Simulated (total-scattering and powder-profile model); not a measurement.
# ZnO on a powder diffractometer, simulated

Zincite (ZnO) in the hexagonal space group P6₃mc, with a = 3.249 Å and c = 5.206 Å. The scan is simulated, not measured: kinematic lines for Cu Kα₁ and Kα₂ radiation, an instrument's peak width, crystallites of 60 nm, a background and counting noise; each point is the mean of 11 steps.

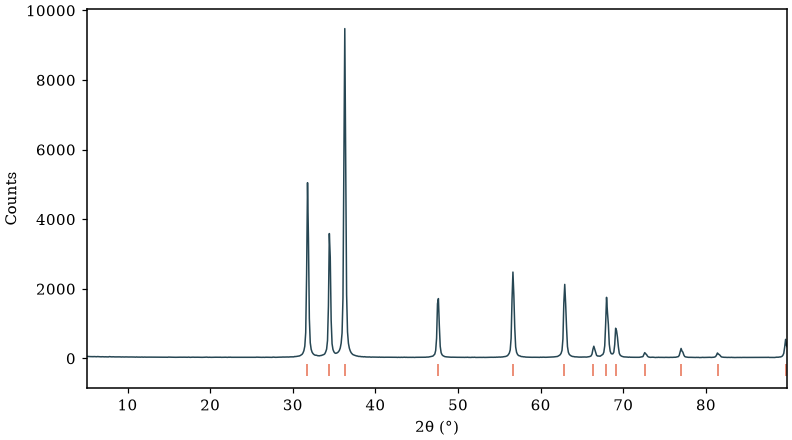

The ticks mark the lines that reach 0.4 % of the strongest; all 11 that reach 3 % of the strongest form maxima of their own. The highest peak, at 36.28°, is (101) with d = 2.475 Å. Kα₂ sets a second peak of half the height beside each line, 0.20° higher for (201) at 69.1°, where a line is 0.21° wide.
